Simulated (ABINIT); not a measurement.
# LiH2N (P-42_1m): changed settings of a GW run in ABINIT, part 2 of 2

Aim: change inputs of a GW run on LiH2N (P-42_1m) and see what moves.

ABINIT 10.8.3; LDA and many-body steps on it, plane waves. Known limits of the many-body steps: not at the basis limit; coarse k mesh.

So far. Step 5 (No symmetry in the self-energy): Against G0W0 in ABINIT (2×2×2 mesh, 30 bands, screening to 87.1 eV, Godby-Needs plasmon pole), the gap moves by −0.002 eV. Step 6 (Broadening of the poles): Against G0W0 in ABINIT (2×2×2 mesh, 30 bands, screening to 87.1 eV, Godby-Needs plasmon pole), the gap moves by +0.000 eV.

### Step 7. Smaller part of the screening matrix

Level of this step: G0W0 on LDA, plane waves, norm-conserving pseudopotentials (ABINIT).

File run.abi:

```
acell 3*1.0 Angstrom
rprim 
  3.549629640000 0.000000000000 0.000000000000
  0.000000000000 3.549629640000 0.000000000000
  0.000000000000 0.000000000000 4.747717750000
ntypat 3
znucl 3 1 7
natom 8
typat 1 1 2 2 2 2 3 3
xred 
  0.500000000000 0.500000000000 0.000000000000
  0.000000000000 0.000000000000 0.000000000000
  0.155680380000 0.655680380000 0.640877360000
  0.344319620000 0.155680380000 0.359122640000
  0.844319620000 0.344319620000 0.640877360000
  0.655680380000 0.844319620000 0.359122640000
  0.000000000000 0.500000000000 0.780522380000
  0.500000000000 0.000000000000 0.219477620000
pp_dirpath "pseudos"
pseudos "Li.upf, H.upf, N.upf"
ecut 36
ngkpt 2 2 2
nshiftk 1
shiftk 0 0 0
kptopt 1
chksymbreak 0
istwfk *1
occopt 1
irdwfk 1
optdriver 4
nband 30
gwcalctyp 0
ecutsigx 36
symsigma 1
nkptgw 1
kptgw 
  0.0000000000 0.0000000000 0.0000000000
bdgw 
  9 12
ecuteps 0.8
irdscr 1
ppmodel 1
indata_prefix "in"
outdata_prefix "out"
tmpdata_prefix "tmp"
```

Launch:

```bash
> OMP_NUM_THREADS=1 mpirun -n 4 abinit run.abi > log
```

Output:

```text
.Version 10.8.3 of ABINIT. v10.8.2 released Aug 2026.

 Symmetries : space group P-4 2_1 m (#113); Bravais tP (primitive tetrag.)
[... echo of the input left out ...]
== DATASET  1 ==================================================================
-   mpi_nproc: 4, omp_nthreads: 1 (-1 if OMP is not activated)

--- !DatasetInfo
iteration_state: {dtset: 1, }
dimensions: {natom: 8, nkpt: 6, mband: 30, nsppol: 1, nspinor: 1, nspden: 1, mpw: 4184, }
cutoff_energies: {ecut:  36.0, pawecutdg:  -1.0, }
electrons: {nelect:   2.00000000E+01, charge:   0.00000000E+00, occopt:   1.00000000E+00, tsmear:   1.00000000E-02, }

 SIGMA: Calculation of the GW corrections

 Based on a program developped by R.W. Godby, V. Olevano, G. Onida, and L. Reining.
 Incorporated in ABINIT by V. Olevano, G.-M. Rignanese, and M. Torrent.
.Using double precision arithmetic ; gwpc =  8

[... cell and pseudopotentials left out ...]
--------------------------------------------------------------------------------

 ==== K-mesh for the wavefunctions ====
 Number of points in the irreducible wedge :     6
[... list of points left out ...]
 Together with  8 symmetry operations and time-reversal symmetry
 yields     8 points in the full Brillouin Zone.

 ==== Q-mesh for screening function ====
 Number of points in the irreducible wedge :     6
[... list of points left out ...]
 Together with  8 symmetry operations and time-reversal symmetry
 yields     8 points in the full Brillouin Zone.

 vcoul_init : cutoff-mode = AUXILIARY_FUNCTION
 q-points for optical limit:   1
     1)      0.000010    0.000020    0.000030
 setmesh: FFT mesh size selected  =    40x   40x   50
          total number of points  =        80000

 Number of electrons calculated from density =   20.0000; Expected =   20.0000
[...]
number of k-points in IBZ                           6
 number of q-points in IBZ                           6
 number of symmetry operations                       8
 number of k-points in BZ                            8
 number of q-points in BZ                            8
 number of frequencies for dSigma/dE                 9
 frequency step for dSigma/dE [eV]                0.25
 number of omega for Sigma on real axis              0
 max omega for Sigma on real axis  [eV]           0.00
 zcut for avoiding poles [eV]                     0.10

 EPSILON^-1 parameters (SCR file):
 dimension of the eps^-1 matrix on file            123
 dimension of the eps^-1 matrix used                15
 number of plane-waves for wavefunctions          4173
 number of bands                                    30
 number of q-points in IBZ                           6
 number of frequencies                               2
 number of real frequencies                          1
 number of imag frequencies                          1

 matrix elements of self-energy operator (all in [eV])

 Perturbative Calculation

--- !SelfEnergy_ee
iteration_state: {dtset: 1, }
kpoint     : [   0.000,    0.000,    0.000, ]
spin       : 1
KS_gap     :    3.308
QP_gap     :    6.243
Delta_QP_KS:    2.935
data: !SigmaeeData |
     Band     E0 <VxcDFT>   SigX SigC(E0)      Z dSigC/dE  Sig(E)    E-E0       E
        9  -0.200 -15.878 -20.189   2.922   0.845  -0.184 -17.051  -1.173  -1.373
       10  -0.200 -15.878 -20.189   2.922   0.845  -0.184 -17.051  -1.173  -1.373
       11   3.108 -10.289  -5.393  -2.846   0.859  -0.164  -8.527   1.762   4.871
       12   4.922  -7.755  -2.832  -2.916   0.862  -0.160  -6.025   1.730   6.651

== END DATASET(S) ==============================================================
================================================================================

 -outvars: echo values of variables after computation  --------
           etotal      0.0000000000E+00
            nband          30
             nkpt           6
          spgroup         113
 [... the other variables as echoed above ...]

 Calculation completed.
```

It took 2.4 s on 4 MPI ranks of Arm Neoverse V1, shared host; peak memory 0.11 GiB.

This step gave:

- G0W0 gap on the points computed: 6.244 eV
- starting gap on the mesh: 3.308 eV
- k of the valence top: 0, 0, 0
- k of the conduction bottom: 0, 0, 0
- Z at the valence top: 0.845
- Z at the conduction bottom: 0.859
- least direct G0W0 gap on the computed points: 6.244 eV

### Step 8. Scissors in G

run.abi: that of step 7 with these lines changed.

```diff
@@ -39,5 +39,6 @@
   9 12
-ecuteps 0.8
+ecuteps 3.2
 irdscr 1
 ppmodel 1
+mbpt_sciss 0.5 eV
 indata_prefix "in"
```

Output:

```text
.Version 10.8.3 of ABINIT. v10.8.2 released Aug 2026.

 Symmetries : space group P-4 2_1 m (#113); Bravais tP (primitive tetrag.)
[... echo of the input left out ...]
== DATASET  1 ==================================================================
-   mpi_nproc: 4, omp_nthreads: 1 (-1 if OMP is not activated)

--- !DatasetInfo
iteration_state: {dtset: 1, }
dimensions: {natom: 8, nkpt: 6, mband: 30, nsppol: 1, nspinor: 1, nspden: 1, mpw: 4184, }
cutoff_energies: {ecut:  36.0, pawecutdg:  -1.0, }
electrons: {nelect:   2.00000000E+01, charge:   0.00000000E+00, occopt:   1.00000000E+00, tsmear:   1.00000000E-02, }

 SIGMA: Calculation of the GW corrections

 Based on a program developped by R.W. Godby, V. Olevano, G. Onida, and L. Reining.
 Incorporated in ABINIT by V. Olevano, G.-M. Rignanese, and M. Torrent.
.Using double precision arithmetic ; gwpc =  8

[... cell and pseudopotentials left out ...]
--------------------------------------------------------------------------------

 ==== K-mesh for the wavefunctions ====
 Number of points in the irreducible wedge :     6
[... list of points left out ...]
 Together with  8 symmetry operations and time-reversal symmetry
 yields     8 points in the full Brillouin Zone.

 ==== Q-mesh for screening function ====
 Number of points in the irreducible wedge :     6
[... list of points left out ...]
 Together with  8 symmetry operations and time-reversal symmetry
 yields     8 points in the full Brillouin Zone.

 vcoul_init : cutoff-mode = AUXILIARY_FUNCTION
 q-points for optical limit:   1
     1)      0.000010    0.000020    0.000030
 setmesh: FFT mesh size selected  =    40x   40x   50
          total number of points  =        80000

 Number of electrons calculated from density =   20.0000; Expected =   20.0000
[...]
number of q-points in IBZ                           6
 number of symmetry operations                       8
 number of k-points in BZ                            8
 number of q-points in BZ                            8
 number of frequencies for dSigma/dE                 9
 frequency step for dSigma/dE [eV]                0.25
 number of omega for Sigma on real axis              0
 max omega for Sigma on real axis  [eV]           0.00
 zcut for avoiding poles [eV]                     0.10
 scissor energy [eV]                              0.50

 EPSILON^-1 parameters (SCR file):
 dimension of the eps^-1 matrix on file            123
 dimension of the eps^-1 matrix used               123
 number of plane-waves for wavefunctions          4173
 number of bands                                    30
 number of q-points in IBZ                           6
 number of frequencies                               2
 number of real frequencies                          1
 number of imag frequencies                          1

 matrix elements of self-energy operator (all in [eV])

 Perturbative Calculation

--- !SelfEnergy_ee
iteration_state: {dtset: 1, }
kpoint     : [   0.000,    0.000,    0.000, ]
spin       : 1
KS_gap     :    3.308
QP_gap     :    5.573
Delta_QP_KS:    2.264
data: !SigmaeeData |
     Band     E0 <VxcDFT>   SigX SigC(E0)      Z dSigC/dE  Sig(E)    E-E0       E
        9  -0.200 -15.878 -20.189   3.827   0.797  -0.254 -16.264  -0.386  -0.586
       10  -0.200 -15.878 -20.189   3.827   0.797  -0.254 -16.264  -0.386  -0.586
       11   3.108 -10.289  -5.393  -2.765   0.845  -0.184  -8.411   1.878   4.987
       12   4.922  -7.755  -2.832  -2.889   0.858  -0.165  -5.939   1.816   6.737

== END DATASET(S) ==============================================================
================================================================================

 -outvars: echo values of variables after computation  --------
           etotal      0.0000000000E+00
            nband          30
             nkpt           6
          spgroup         113
 [... the other variables as echoed above ...]

 Calculation completed.
```

The job ended after 2.5 s (4 MPI ranks; peak memory 0.12 GiB; 9.7 s of CPU time).

This step gave:

```yaml
g0w0_gap_on_the_points_computed: 5.573 eV
starting_gap_on_the_mesh: 3.308 eV
k_of_the_valence_top: 0, 0, 0
k_of_the_conduction_bottom: 0, 0, 0
z_at_the_valence_top: 0.797
z_at_the_conduction_bottom: 0.845
least_direct_g0w0_gap_on_the_computed_points: 5.573 eV
```

### Step 9. Exchange cutoff of one hartree

run.abi: that of step 8 with these lines changed.

```diff
@@ -32,3 +32,3 @@
 gwcalctyp 0
-ecutsigx 36
+ecutsigx 1
 symsigma 1
@@ -42,3 +42,2 @@
 ppmodel 1
-mbpt_sciss 0.5 eV
 indata_prefix "in"
```

Output:

```text
.Version 10.8.3 of ABINIT. v10.8.2 released Aug 2026.

 Symmetries : space group P-4 2_1 m (#113); Bravais tP (primitive tetrag.)
[... echo of the input left out ...]
== DATASET  1 ==================================================================
-   mpi_nproc: 4, omp_nthreads: 1 (-1 if OMP is not activated)

--- !DatasetInfo
iteration_state: {dtset: 1, }
dimensions: {natom: 8, nkpt: 6, mband: 30, nsppol: 1, nspinor: 1, nspden: 1, mpw: 4184, }
cutoff_energies: {ecut:  36.0, pawecutdg:  -1.0, }
electrons: {nelect:   2.00000000E+01, charge:   0.00000000E+00, occopt:   1.00000000E+00, tsmear:   1.00000000E-02, }

 SIGMA: Calculation of the GW corrections

 Based on a program developped by R.W. Godby, V. Olevano, G. Onida, and L. Reining.
 Incorporated in ABINIT by V. Olevano, G.-M. Rignanese, and M. Torrent.
.Using double precision arithmetic ; gwpc =  8

[... cell and pseudopotentials left out ...]
--------------------------------------------------------------------------------

 ==== K-mesh for the wavefunctions ====
 Number of points in the irreducible wedge :     6
[... list of points left out ...]
 Together with  8 symmetry operations and time-reversal symmetry
 yields     8 points in the full Brillouin Zone.

 ==== Q-mesh for screening function ====
 Number of points in the irreducible wedge :     6
[... list of points left out ...]
 Together with  8 symmetry operations and time-reversal symmetry
 yields     8 points in the full Brillouin Zone.

 vcoul_init : cutoff-mode = AUXILIARY_FUNCTION
 q-points for optical limit:   1
     1)      0.000010    0.000020    0.000030
 setmesh: FFT mesh size selected  =    24x   24x   30
          total number of points  =        17280

 Number of electrons calculated from density =   20.0000; Expected =   20.0000
[...]
number of k-points in IBZ                           6
 number of q-points in IBZ                           6
 number of symmetry operations                       8
 number of k-points in BZ                            8
 number of q-points in BZ                            8
 number of frequencies for dSigma/dE                 9
 frequency step for dSigma/dE [eV]                0.25
 number of omega for Sigma on real axis              0
 max omega for Sigma on real axis  [eV]           0.00
 zcut for avoiding poles [eV]                     0.10

 EPSILON^-1 parameters (SCR file):
 dimension of the eps^-1 matrix on file            123
 dimension of the eps^-1 matrix used                21
 number of plane-waves for wavefunctions          4173
 number of bands                                    30
 number of q-points in IBZ                           6
 number of frequencies                               2
 number of real frequencies                          1
 number of imag frequencies                          1

 matrix elements of self-energy operator (all in [eV])

 Perturbative Calculation

--- !SelfEnergy_ee
iteration_state: {dtset: 1, }
kpoint     : [   0.000,    0.000,    0.000, ]
spin       : 1
KS_gap     :    3.308
QP_gap     :    4.180
Delta_QP_KS:    0.872
data: !SigmaeeData |
     Band     E0 <VxcDFT>   SigX SigC(E0)      Z dSigC/dE  Sig(E)    E-E0       E
        9  -0.200 -15.878 -15.044   3.116   0.835  -0.198 -12.581   3.297   3.097
       10  -0.200 -15.878 -15.044   3.116   0.835  -0.198 -12.581   3.297   3.097
       11   3.108 -10.289  -2.537  -2.880   0.856  -0.169  -6.121   4.169   7.277
       12   4.922  -7.755  -1.899  -2.949   0.860  -0.163  -5.255   2.500   7.421

== END DATASET(S) ==============================================================
================================================================================

 -outvars: echo values of variables after computation  --------
           etotal      0.0000000000E+00
            nband          30
             nkpt           6
          spgroup         113
 [... the other variables as echoed above ...]

 Calculation completed.
```

It took 2.3 s on 4 MPI ranks; peak memory 0.1 GiB.

The run ended normally, though the input holds a fault or crude settings.

The fault put into this input: exchange cutoff of one hartree. It printed a gap of 4.18 eV, an artefact of the input.

### Step 10. Screening cutoff above the file's

run.abi: that of step 9 with these lines changed.

```diff
@@ -32,3 +32,3 @@
 gwcalctyp 0
-ecutsigx 1
+ecutsigx 36
 symsigma 1
@@ -39,3 +39,3 @@
   9 12
-ecuteps 3.2
+ecuteps 12.8
 irdscr 1
```

Output:

```text
.Version 10.8.3 of ABINIT. v10.8.2 released Aug 2026.

 Symmetries : space group P-4 2_1 m (#113); Bravais tP (primitive tetrag.)
[... echo of the input left out ...]
== DATASET  1 ==================================================================
-   mpi_nproc: 4, omp_nthreads: 1 (-1 if OMP is not activated)

--- !DatasetInfo
iteration_state: {dtset: 1, }
dimensions: {natom: 8, nkpt: 6, mband: 30, nsppol: 1, nspinor: 1, nspden: 1, mpw: 4184, }
cutoff_energies: {ecut:  36.0, pawecutdg:  -1.0, }
electrons: {nelect:   2.00000000E+01, charge:   0.00000000E+00, occopt:   1.00000000E+00, tsmear:   1.00000000E-02, }

 SIGMA: Calculation of the GW corrections

 Based on a program developped by R.W. Godby, V. Olevano, G. Onida, and L. Reining.
 Incorporated in ABINIT by V. Olevano, G.-M. Rignanese, and M. Torrent.
.Using double precision arithmetic ; gwpc =  8

[... cell and pseudopotentials left out ...]
--------------------------------------------------------------------------------

 ==== K-mesh for the wavefunctions ====
 Number of points in the irreducible wedge :     6
[... list of points left out ...]
 Together with  8 symmetry operations and time-reversal symmetry
 yields     8 points in the full Brillouin Zone.

 ==== Q-mesh for screening function ====
 Number of points in the irreducible wedge :     6
[... list of points left out ...]
 Together with  8 symmetry operations and time-reversal symmetry
 yields     8 points in the full Brillouin Zone.

 vcoul_init : cutoff-mode = AUXILIARY_FUNCTION
 q-points for optical limit:   1
     1)      0.000010    0.000020    0.000030
 setmesh: FFT mesh size selected  =    40x   40x   50
          total number of points  =        80000

 Number of electrons calculated from density =   20.0000; Expected =   20.0000
[...]
number of k-points in IBZ                           6
 number of q-points in IBZ                           6
 number of symmetry operations                       8
 number of k-points in BZ                            8
 number of q-points in BZ                            8
 number of frequencies for dSigma/dE                 9
 frequency step for dSigma/dE [eV]                0.25
 number of omega for Sigma on real axis              0
 max omega for Sigma on real axis  [eV]           0.00
 zcut for avoiding poles [eV]                     0.10

 EPSILON^-1 parameters (SCR file):
 dimension of the eps^-1 matrix on file            123
 dimension of the eps^-1 matrix used               123
 number of plane-waves for wavefunctions          4173
 number of bands                                    30
 number of q-points in IBZ                           6
 number of frequencies                               2
 number of real frequencies                          1
 number of imag frequencies                          1

 matrix elements of self-energy operator (all in [eV])

 Perturbative Calculation

--- !SelfEnergy_ee
iteration_state: {dtset: 1, }
kpoint     : [   0.000,    0.000,    0.000, ]
spin       : 1
KS_gap     :    3.308
QP_gap     :    5.514
Delta_QP_KS:    2.206
data: !SigmaeeData |
     Band     E0 <VxcDFT>   SigX SigC(E0)      Z dSigC/dE  Sig(E)    E-E0       E
        9  -0.200 -15.878 -20.189   3.813   0.797  -0.255 -16.275  -0.397  -0.597
       10  -0.200 -15.878 -20.189   3.813   0.797  -0.255 -16.275  -0.397  -0.597
       11   3.108 -10.289  -5.393  -2.754   0.844  -0.184  -8.481   1.809   4.917
       12   4.922  -7.755  -2.832  -2.884   0.858  -0.166  -6.006   1.749   6.670

== END DATASET(S) ==============================================================
================================================================================

 -outvars: echo values of variables after computation  --------
           etotal      0.0000000000E+00
            nband          30
             nkpt           6
          spgroup         113
 [... the other variables as echoed above ...]

 Calculation completed.
```

Wall time 2.5 s (4 MPI ranks); peak memory 0.12 GiB.

The run ended normally, though the input holds a fault or crude settings.

The fault put into this input: screening cutoff above the file's. It printed a gap of 5.51 eV, the value of the sound run: the program fell back on what its files hold, so an unchanged gap is no proof of convergence.

### Step 11. Side by side

Times are wall times on 4 MPI ranks of Arm Neoverse V1, shared host, good to a factor of about two. A run's time includes the screening step that it read.

| run | mesh | bands | screening cutoff (eV) | DFT gap (eV) | gap on the mesh (eV) | direct (eV) | ε∞ used | time |
| --- | --- | --- | --- | --- | --- | --- | --- | --- |
| base | 2×2×2 | 30 | 87.1 | 3.308 | 5.514 | 5.514 | 3.12 | 5.8 s |
| exchange cutoff | 2×2×2 | 30 | 87.1 | 3.308 | 5.515 | 5.515 | 3.12 | 6.2 s |
| no symmetry in the self-energy | 2×2×2 | 30 | 87.1 | 3.308 | 5.512 | 5.512 | 3.12 | 5.9 s |
| broadening of the poles | 2×2×2 | 30 | 87.1 | 3.308 | 5.514 | 5.514 | 3.12 | 5.8 s |
| smaller part of the screening matrix | 2×2×2 | 30 | 21.8 | 3.308 | 6.244 | 6.244 | 3.12 | 5.7 s |
| scissors in G | 2×2×2 | 30 | 87.1 | 3.308 | 5.573 | 5.573 | 3.12 | 5.8 s |

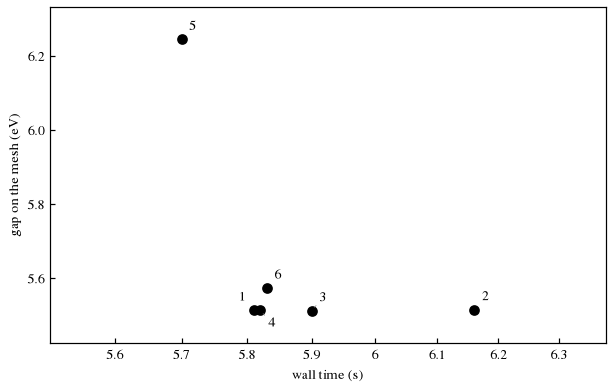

Result against wall time. Points are numbered: 1 base; 2 exchange cutoff; 3 no symmetry in the self-en; 4 broadening of the poles; 5 smaller part of the screen; 6 scissors in G.

### Step 12. Summary of results

| Item | Value |
| --- | --- |
| base | 5.514 eV |
| exchange cutoff | 5.515 eV |
| no symmetry in the self-energy | 5.512 eV |
| broadening of the poles | 5.514 eV |
| smaller part of the screening matrix | 6.244 eV |
| scissors in G | 5.573 eV |
| known limits | not at the basis limit; coarse k mesh |

In words: Exchange cutoff: +0.001 eV against base (keys changed: ecutsigx). No symmetry in the self-energy: −0.002 eV against base (keys changed: symsigma). Broadening of the poles: no change against base (keys changed: zcut). Smaller part of the screening matrix: +0.730 eV against base (keys changed: ecuteps). Scissors in G: +0.059 eV against base (keys changed: mbpt_sciss). Bands and cutoff are finite, so the gap is not at the basis limit. The miss can reach some tenths of an eV and take either sign; the mesh is an error of its own. In the G0W0 runs levels were corrected at 1 k point alone, so a gap called «on the mesh» is the least over those, and an edge elsewhere would be missed. The 2×2×2 mesh is coarse for this cell, which bears on the long-range parts of exchange and screening.

[Paths, hosts, dates, memory and timing lines, banners, echoed tables and standing remarks are left out of the program output.]

[Logs are printed without paths, hosts, clocks, repeated set-up lines and the standing remarks that a program may print on its own settings, such as how far it seeks lower states.]

[Runs of the session that timed out or met a known fault of the program may be left out.]

[Hosts, paths, dates, database ids (printed as entryN), source tags and the programs' standing remarks are cut or masked in the printed files.]

[G0W0 gaps are taken among the corrected bands and points alone; a level outside them can change the order at an edge.]

[Where the unnamed code stands beside ABINIT at settings called matched, ABINIT's density can come from a denser mesh and the files from another edition; pairs whose starting gaps differed by over 0.03 eV were left out, so agreement reads better than it is.]
